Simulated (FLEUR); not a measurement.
## AgCl: 5 runs along one coordinate

System: AgCl (Fm-3m, 2 atoms in the cell).
Method: Kohn-Sham DFT of a periodic cell, LDA, all-electron, no spin polarisation (FLEUR MaX-R8.1 (later development tree)).

The 5 runs differ only in the geometry, by an even scaling of the cell at fixed fractional positions. The structure derives from an entry of the Crystallography Open Database.

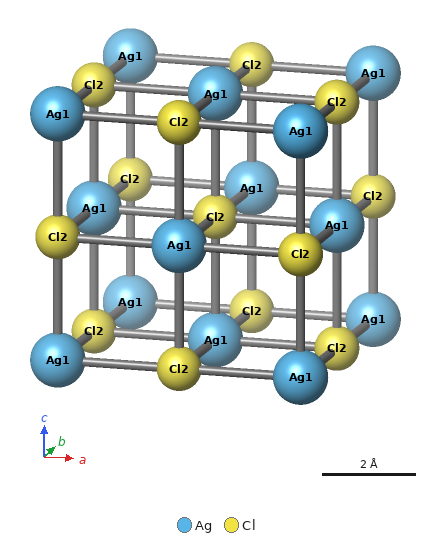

Figure 1. The structure of run 3 (ball-and-stick view of the cell 4 times as large as that of the calculation, set on its symmetry axes, seen slightly off an axis; atoms are numbered from 1 in the order of the input). An atom can appear more than once, as a periodic image.

### Input of run 3
```
<?xml version="1.0" encoding="UTF-8" standalone="no"?>
<fleurInput fleurInputVersion="0.39">
   <comment>
      AgCl                                                                                                
   </comment>
   <calculationSetup>
      <cutoffs Kmax="4.92" Gmax="15.3" GmaxXC="15.3" numbands="0"/>
      <scfLoop itmax="60" minDistance="0.00001" maxIterBroyd="15" imix="Anderson" alpha="0.05" precondParam="0.0" spinf="2.0" sdNocoIR="T"/>
      <coreElectrons ctail="T" frcor="F" kcrel="0" coretail_lmax="0"/>
      <xcFunctional name="vwn" relativisticCorrections="F"/>
      <magnetism jspins="1"/>
      <soc l_soc="F" theta="0.0" phi="0.0" spav="F"/>
      <expertModes spex="0" secvar="F"/>
      <geometryOptimization l_f="F" forcealpha="1.0" forcemix="BFGS" epsdisp="0.00001" epsforce="0.00001"/>
      <ldaU l_linMix="F" mixParam="0.05" spinf="1.0"/>
   </calculationSetup>
   <cell>
      <bzIntegration valenceElectrons="26.0" mode="hist" fermiSmearingEnergy="0.00183747">
         <kPointListSelection listName="default-1"/>
         <!-- k-points included here -->
         <xi:include xmlns:xi="http://www.w3.org/2001/XInclude" href="kpts.xml"> </xi:include>
      </bzIntegration>
      <!-- symmetry operations included here -->
      <xi:include xmlns:xi="http://www.w3.org/2001/XInclude" href="sym.xml"> </xi:include>
      <bulkLattice scale="1.0000000000">
         <bravaisMatrix>
            <row-1>    0.0000000000000000     5.1684009507809998     5.1684009507809998</row-1>
            <row-2>    5.1684009507809998     0.0000000000000000     5.1684009507809998</row-2>
            <row-3>    5.1684009507809998     5.1684009507809998     0.0000000000000000</row-3>
         </bravaisMatrix>
      </bulkLattice>
   </cell>
   <atomSpecies>
      <species name="Silver (Ag)" element="Ag" atomicNumber="47">
         <mtSphere radius="2.65" gridPoints="879" logIncrement="0.015"/>
         <atomicCutoffs lmax="10" lnonsphr="10"/>
         <electronConfig flipSpins="F">
            <coreConfig>(1s1/2) (2s1/2) (2p1/2) (2p3/2) (3s1/2) (3p1/2) (3p3/2) (3d3/2) (3d5/2)</coreConfig>
            <valenceConfig>(4s1/2) (4p1/2) (4p3/2) (5s1/2) (4d3/2) (4d5/2)</valenceConfig>
            <stateOccupation state="(5s1/2)" spinUp="0.500000" spinDown="0.500000"/>
         </electronConfig>
         <energyParameters s="5" p="5" d="4" f="4"/>
         <lo type="SCLO" l="0" n="4" eDeriv="0"/>
         <lo type="SCLO" l="1" n="4" eDeriv="0"/>
         <lo type="SCLO" l="1" n="4" eDeriv="1"/>
         <lo type="SCLO" l="2" n="4" eDeriv="2"/>
         <lo type="SCLO" l="3" n="4" eDeriv="2"/>
      </species>
      <species name="Chlorine (Cl)" element="Cl" atomicNumber="17">
         <mtSphere radius="1.99" gridPoints="677" logIncrement="0.017"/>
         <atomicCutoffs lmax="8" lnonsphr="8"/>
         <electronConfig flipSpins="F">
            <coreConfig>(1s1/2) (2s1/2) (2p1/2) (2p3/2)</coreConfig>
            <valenceConfig>(3s1/2) (3p1/2) (3p3/2)</valenceConfig>
            <stateOccupation state="(3p1/2)" spinUp="0.833333" spinDown="0.833333"/>
            <stateOccupation state="(3p3/2)" spinUp="1.666667" spinDown="1.666667"/>
         </electronConfig>
         <energyParameters s="3" p="3" d="3" f="4"/>
         <lo type="SCLO" l="0" n="3" eDeriv="2"/>
         <lo type="SCLO" l="1" n="3" eDeriv="2"/>
         <lo type="SCLO" l="2" n="3" eDeriv="2"/>
         <lo type="SCLO" l="3" n="4" eDeriv="2"/>
      </species>
   </atomSpecies>
   <atomGroups>
      <atomGroup species="Silver (Ag)">
         <relPos label="                   1">.0000000000 .0000000000 .0000000000</relPos>
         <force calculate="T" relaxXYZ="TTT"/>
      </atomGroup>
      <atomGroup species="Chlorine (Cl)">
         <relPos label="                   2">1.000/2.000 1.000/2.000 1.000/2.000</relPos>
         <force calculate="T" relaxXYZ="TTT"/>
      </atomGroup>
   </atomGroups>
   <output dos="F" band="F" slice="F">
      <checks vchk="F" cdinf="F"/>
      <bandDOS minEnergy="-.5*Htr" maxEnergy="0.5*Htr" sigma="0.015" storeEVData="T"/>
      <vacuumDOS vacdos="F" integ="F" star="F" nstars="0" locx1="0.0" locy1="0.0" locx2="0.0" locy2="0.0" nstm="0" tworkf="0.0"/>
      <unfoldingBand unfoldBand="F" supercellX="1" supercellY="1" supercellZ="1"/>
      <plotting iplot="0" polar="F">
         <plot TwoD="T" vec1="  1.0  0.0  0.0" vec2="  0.0  1.0  0.0" vec3="  0.0  0.0  1.0" zero="  0.0  0.0  0.0" file="plot"/>
      </plotting>
      <chargeDensitySlicing numkpt="0" minEigenval="0.0" maxEigenval="0.0" nnne="0" pallst="F"/>
      <specialOutput eonly="F"/>
      <moessbauerParams electricFieldGradient="T" isomerShift="T" coreHyperfine="T" valenceHyperfine="T"/>
      <magneticCircularDichroism mcd="F" energyLo="-10.0" energyUp="0.0"/>
   </output>
  <!-- We include the file relax.xml here to enable relaxations (see documentation) -->
  <xi:include xmlns:xi="http://www.w3.org/2001/XInclude" href="relax.xml"> <xi:fallback/> </xi:include>
</fleurInput>
```

Command:
```bash
inpgen -f crystal.txt -profile fastHighL; fleur_MPI
```

Run 4 has the same physical settings and fractional positions; its lattice vectors (Å) are:
```
   0.000000    2.770991    2.770991
   2.770991    0.000000    2.770991
   2.770991    2.770991    0.000000
```

### Results, with one run withheld

```csv
run,volume per atom (Å³),"free energy per atom, from the lowest run given (meV)",gap on the mesh (eV)
1,19.231,0.00,0.63
2,19.640,2.25,0.62
3,20.458,16.14,0.62
4,21.277,?,?
5,21.686,55.05,0.62
```

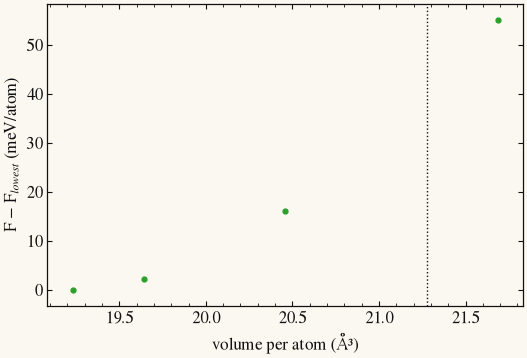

Figure 2. Free energy per atom of the runs given; the dotted line marks run 4.

Estimate the energy of run 4 from the others.

A quadratic polynomial in V^(−2/3) (the Birch–Murnaghan form), fitted to the 4 runs given, misses them by at most 0.08 meV per atom. With x = V^(−2/3) − 0.13474 Å⁻², it reads F = 10.928 − 4437.6 x + 4.4578e+05 x² (meV per atom). At run 4 it gives 39.97 meV per atom, and the run itself gives 40.08. The fit has no minimum inside this range.

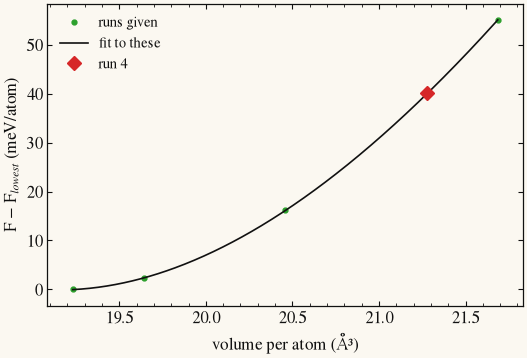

Figure 3. The fit and the withheld run.

### Output (run 4)
```
Welcome to FLEUR        (www.flapw.de)
      MaX-Release 8.1          (www.max-centre.eu)

 ========== k-point set info ==========
 Selected k-point list: default-1
 k-point list type: mesh
 8 x 8 x 8
 Number of k points: 29

 ------------Calculation Setup---------------------------
 Number of MPI-tasks      :            1
 Number of PE/node        :            1
 Number of OMP-threads    :            1
 Most efficient MPI parallelization for:
           1          29
 Additional eigenvalue parallelization possible
 Number of basis functions:          674
 Approximate size of matrices (H+S) per k-point:         0.007 GB
 --------------------------------------------------------

 Iteration:     1   Distance:       4.90593719 me/bohr^3

 Iteration:     2   Distance:       4.30532481 me/bohr^3

 Iteration:     3   Distance:       2.46436593 me/bohr^3

 Iteration:     4   Distance:       1.09592878 me/bohr^3

 Iteration:     5   Distance:       0.78231316 me/bohr^3

 Iteration:     6   Distance:       0.21901976 me/bohr^3

 Iteration:     7   Distance:       0.14231103 me/bohr^3

 Iteration:     8   Distance:       0.02673390 me/bohr^3

 Iteration:     9   Distance:       0.00499161 me/bohr^3

 Iteration:    10   Distance:       0.00267807 me/bohr^3

 Iteration:    11   Distance:       0.00037992 me/bohr^3

 Iteration:    12   Distance:       0.00038601 me/bohr^3

 Iteration:    13   Distance:       0.00003010 me/bohr^3

 Iteration:    14   Distance:       0.00000127 me/bohr^3

 ********************************************************************
 Run finished successfully
 Stop message:
   all done
 ********************************************************************
```

Time and hardware: 5 timed runs behind this (LDA equation of state; inputs of 2 atoms) needed 76 to 86 s of wall time each (median 81 s), on one thread of AMD EPYC 7R43 (Zen 3). The hosts were shared with other jobs, which can slow a run.
